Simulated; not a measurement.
# Formation energies of native defects in BaBr₂

Native defects in BaBr₂ (Pnma): a Br vacancy (V_Br(1)); a Br interstitial (Br_i), placed in a void with 4 neighbours; a Br vacancy (V_Br(2)). All were run with PBEsol. Each line is the lowest formation energy of one defect, its slope the charge, its dots the transition levels.

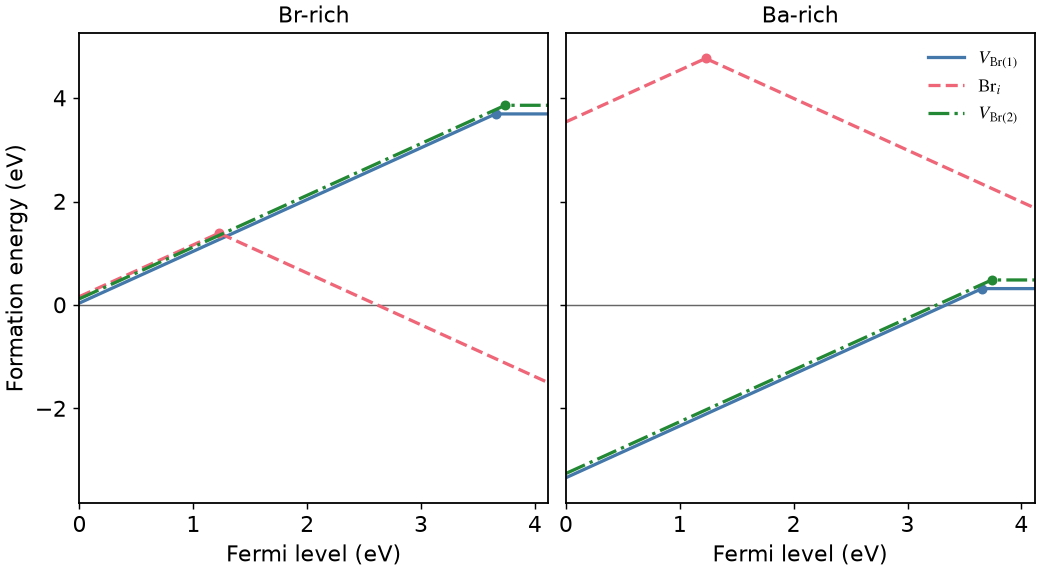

Under Br-rich conditions the cheapest of these three at the valence edge is V_Br(1) (+1, 0.04 eV) and at the conduction edge Br_i (−1, −1.50 eV). The cheapest positive and the cheapest negative defect cost the same with the Fermi level 1.29 eV above the valence edge; with these defects alone it would settle close to there. Under Ba-rich conditions the cheapest of these three at the valence edge is V_Br(1) (+1, −3.34 eV), and it stays so at the conduction edge (0, 0.32 eV). Antisites weren't run.

| defect | charge states | transition levels above the valence edge (eV) |
| --- | --- | --- |
| V_Br(1) | +1 to 0 | +1/0 at 3.65 |
| Br_i | +1 to −1 | +1/−1 at 1.23 |
| V_Br(2) | +1 to 0 | +1/0 at 3.74 |

Charged states carry finite-size corrections of up to 0.23 eV. Where a line runs below zero the crystal would take up the defect until the Fermi level has moved. The gap of 4.12 eV is that of PBEsol, which is as a rule too small; with a hybrid functional levels can move by an eV or more too. Whether BaBr₂ takes this structure at room conditions isn't tested here. Each limit is set by that element alone; where another compound of these elements is stable, the true range is narrower.

Values given without a source come from calculations.

Wall times in the study that this comes from, which may hold more runs than are used here, on shared hosts:

| run | level | formula | atoms | charge | k-mesh | cutoff | hardware | runs | wall time |
| --- | --- | --- | --- | --- | --- | --- | --- | --- | --- |
| SCF | PBEsol | BaBr2 | 12 to 72 | 0 | 1×1×1 to 4×6×3 | 420 eV | 8 threads of Arm Neoverse N1 | 3 | 11 to 21 s each |
| relaxation of atoms | PBEsol | BaBr2; Ba24Br47 | 36 to 72 | -1 to +1 | 1×1×1 to 2×1×1 | 420 eV | 8 threads of Arm Neoverse N1 | 5 | 24 s to 4.5 min each |
| relaxation of atoms | PBEsol, spin-polarised | Ba24Br47 | 71 | -1 to 0 | 1×1×1 | 420 eV | 8 threads of Arm Neoverse N1 | 2 | 6 to 6.2 min each |
| SCF and bands | PBEsol | BaBr2 | 12 | 0 | 4×6×3 | 420 eV | 8 threads of Arm Neoverse N1 | 2 | 78 to 82 s each |
| SCF, from a saved state | PBEsol | Ba24Br47 | 71 | -1 to +1 | 2×2×2 | 420 eV | 8 threads of Arm Neoverse N1 | 2 | 4.7 to 5.2 min each |
| SCF, from a saved state | PBEsol, spin-polarised | Ba24Br47 | 71 | 0 | 2×2×2 | 420 eV | 8 threads of Arm Neoverse N1 | 3 | 11 to 12 min each |
| SCF and fields at the nuclei, from a saved state | PBEsol, spin-polarised | Ba24Br47 | 71 | -1 to 0 | 2×2×2 | 420 eV | 8 threads of Arm Neoverse N1 | 2 | 9.4 to 10 min each |
| place-levels (post-processing) | PBEsol | Ba24Br47 | 71 | 0 | – | – | 8 threads of Arm Neoverse N1 | 1 | 1 s |
| relaxation of atoms | PBEsol | Ba24Br49; BaBr2 | 36 to 73 | -1 to +1 | 1×1×1 to 2×1×1 | 420 eV | 4 threads of Arm Neoverse V1 | 3 | 21 s to 19 min each |
| relaxation of atoms | PBEsol, spin-polarised | Ba24Br49 | 73 | 0 | 1×1×1 | 420 eV | 4 threads of Arm Neoverse V1 | 1 | 16 min |
| SCF and bands | PBEsol | BaBr2 | 12 | 0 | 4×6×3 | 420 eV | 4 threads of Arm Neoverse V1 | 2 | 72 s each |
| SCF, from a saved state | PBEsol | Ba24Br49 | 73 | -1 to +1 | 2×2×2 | 420 eV | 4 threads of Arm Neoverse V1 | 2 | 7.7 to 8.5 min each |
| SCF, from a saved state | PBEsol, spin-polarised | Ba24Br49 | 73 | 0 | 2×2×2 | 420 eV | 4 threads of Arm Neoverse V1 | 2 | 20 to 24 min each |
| SCF and fields at the nuclei, from a saved state | PBEsol, spin-polarised | Ba24Br49 | 73 | 0 | 2×2×2 | 420 eV | 4 threads of Arm Neoverse V1 | 1 | 15 min |
| SCF | PBEsol | BaBr2 | 36 | 0 | 4×2×2 | 420 eV | 4 threads of Arm Neoverse V1 | 1 | 19 s |
| place-levels (post-processing) | PBEsol | Ba24Br49 | 73 | 0 | – | – | 4 threads of Arm Neoverse V1 | 1 | 0.39 s |
| relaxation of atoms | PBEsol | Ba24Br47; BaBr2 | 36 to 71 | -1 to +1 | 1×1×1 to 2×1×1 | 420 eV | 8 threads of Arm Neoverse V1 | 3 | 13 s to 2.2 min each |
| relaxation of atoms | PBEsol, spin-polarised | Ba24Br47 | 71 | -1 to 0 | 1×1×1 | 420 eV | 8 threads of Arm Neoverse V1 | 2 | 3.5 to 3.6 min each |
| SCF and bands | PBEsol | BaBr2 | 12 | 0 | 4×6×3 | 420 eV | 8 threads of Arm Neoverse V1 | 2 | 45 s each |
| SCF, from a saved state | PBEsol | Ba24Br47 | 71 | -1 to +1 | 2×2×2 | 420 eV | 8 threads of Arm Neoverse V1 | 2 | 3 to 3.2 min each |
| SCF, from a saved state | PBEsol, spin-polarised | Ba24Br47 | 71 | 0 | 2×2×2 | 420 eV | 8 threads of Arm Neoverse V1 | 3 | 6.3 to 6.8 min each |
| SCF and fields at the nuclei, from a saved state | PBEsol, spin-polarised | Ba24Br47 | 71 | -1 to 0 | 2×2×2 | 420 eV | 8 threads of Arm Neoverse V1 | 2 | 5.6 to 6 min each |
| SCF | PBEsol | BaBr2 | 36 | 0 | 4×2×2 | 420 eV | 8 threads of Arm Neoverse V1 | 1 | 11 s |
| place-levels (post-processing) | PBEsol | Ba24Br47 | 71 | 0 | – | – | 8 threads of Arm Neoverse V1 | 1 | 0.54 s |

Each time is that of one step. Some steps read the files of earlier runs, which need not all be listed here.
